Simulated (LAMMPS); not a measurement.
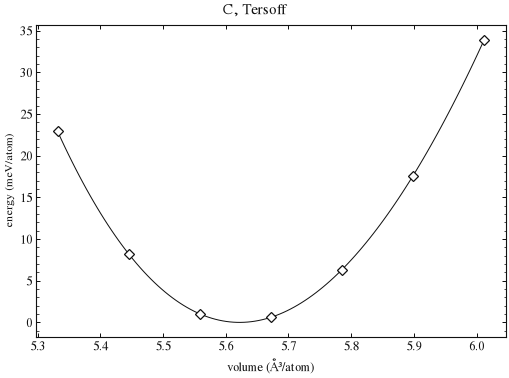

Calculation (LAMMPS 22 Jul 2025 update 4): interatomic potential or force field; energies at scaled volumes of the given cell, shape and fractions fixed unless a setting frees them, counted from the fit's minimum, third-order Birch-Murnaghan fit.

- method: Tersoff
- potentials: SiC_1994.tersoff

Cell as given: a = 2.522 Å, b = 2.522 Å, c = 4.119 Å, α = 90.00°, β = 90.00°, γ = 120.00°; 4 atoms.

**Figure.** Energy against volume for C, space group P6_3/mmc (No. 194).

A third-order Birch–Murnaghan fit gives V0 = 5.62 Å³/atom, B0 = 448 GPa and B′ = 4.0. The energy is 22.90 meV/atom at volume 5.3318 Å³/atom and 33.91 meV/atom at 6.0124 Å³/atom; the lowest computed point is at volume 5.6721 Å³/atom (0.61 meV/atom).

Keep in mind: shape and atomic fractions are frozen while scaling, which makes layered, chain and framework solids too stiff.

Time and hardware: the LAMMPS run behind this took 0.08 s of wall time on one thread of Arm Neoverse V2. The command was `lmp -in in.lammps -log none -nocite`. The host was shared with other jobs.
